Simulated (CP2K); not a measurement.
System: SnTe, space group Fm-3m (No. 225).

The given structure:
```
CELL_PARAMETERS angstrom
4.45597 0.00000 0.00000
2.22799 3.85899 0.00000
2.22799 1.28633 3.63829
ATOMIC_POSITIONS crystal
Te 0.50000 0.50000 0.50000
Sn 0.00000 0.00000 0.00000
```

How it was computed, with CP2K 2026.2: DFT in Gaussian orbitals with a plane-wave density, no spin polarisation; energies at scaled volumes of the given cell, shape and fractions fixed, counted from the fit's minimum, third-order Birch-Murnaghan fit. Level: r2SCAN.

```json
{"setting": "k mesh", "value": "7×7×7"}
{"setting": "occupations", "value": "Fermi–Dirac"}
{"setting": "smearing width", "value": "0.05 eV"}
{"setting": "potentials", "value": "GTH SCAN with UZH TZVP basis"}
{"setting": "density cutoff", "value": "9184 eV"}
{"setting": "program settings", "value": "ngrids 5, basis sets Te TZVP-MOLOPT-SCAN-GTH-q6, basis sets Sn TZVP-MOLOPT-SCAN-GTH-q4, cutoff ry 675 Ry, rel cutoff ry 60 Ry"}
```

What does the calculation give for the energy against volume? The volume takes the values 29.40, 30.03, 30.66, 31.28, 31.91, 32.53, 33.16 Å³/atom.

A third-order Birch–Murnaghan fit gives V0 = 31.29 Å³/atom, B0 = 43.4 GPa and B′ = 4.3. The energy is 17.10 meV/atom at volume 29.40 Å³/atom and 13.72 meV/atom at 33.16 Å³/atom; the lowest computed point is at volume 31.28 Å³/atom (0.00 meV/atom).

```tsv
volume (Å³/atom)	energy (meV/atom)
29.40	17.10
30.03	7.34
30.66	1.78
31.28	0.00
31.91	1.62
32.53	6.29
33.16	13.72
```

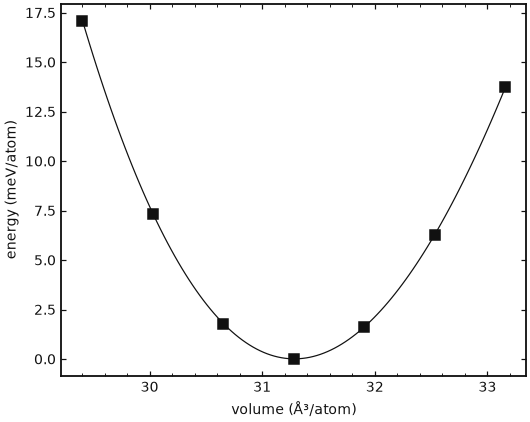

Timing: the r2SCAN equation of state behind this (2 atoms in its input) took 3 min of wall time on one thread of Intel Xeon 6975P-C (Granite Rapids). The host was shared, so the time is rough.
